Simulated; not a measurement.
# BaO₂: Seebeck coefficient, conductivity and power factor with holes

BaO₂ in the tetragonal space group I4/mmm; a = 3.734 Å and c = 6.640 Å, at 300 K. The bands were computed in the unnamed code with LDA on 16 × 16 × 16 k-points. Transport follows from them with one relaxation time τ for all states and with bands that stay as they are when carriers are added.

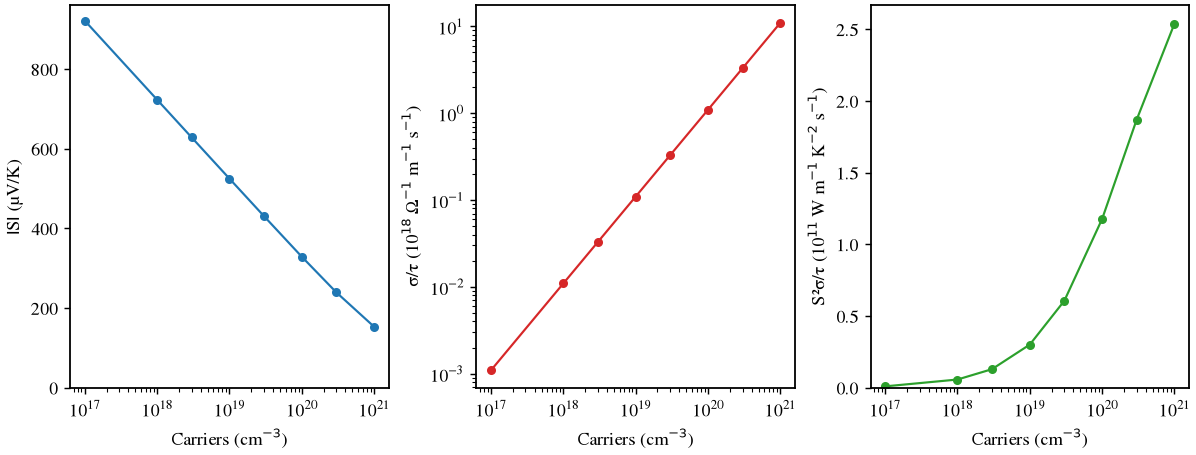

More holes conduct better but lower |S|; S²σ weighs the two. Here S²σ/τ still rises at 10²¹ cm⁻³, the heaviest doping shown, where |S| is 153 µV/K. To turn this into a power factor one needs τ, which these bands don't give: with τ = 10 fs it would be 25 µW cm⁻¹ K⁻². Whether the crystal can be doped that far is another question.

Wall times in the study that this comes from, which may hold more runs than are used here (unnamed code, LDA, BaO2, 3 atoms, cutoff 420 eV), all on 2 threads of Arm Neoverse V2, shared host:

| run | k-mesh | dense mesh | runs | wall time |
| --- | --- | --- | --- | --- |
| SCF | 6×6×6 | – | 1 | 1.2 s |
| cell relaxation | 10×10×10 | – | 2 | 16 to 19 s each |
| SCF, dense-mesh levels and bands, from a saved state | 10×10×10 | 16×16×16 | 1 | 6.9 s |
| SCF and states at listed k-points, from a saved state | 10×10×10 | – | 1 | 3.6 s |
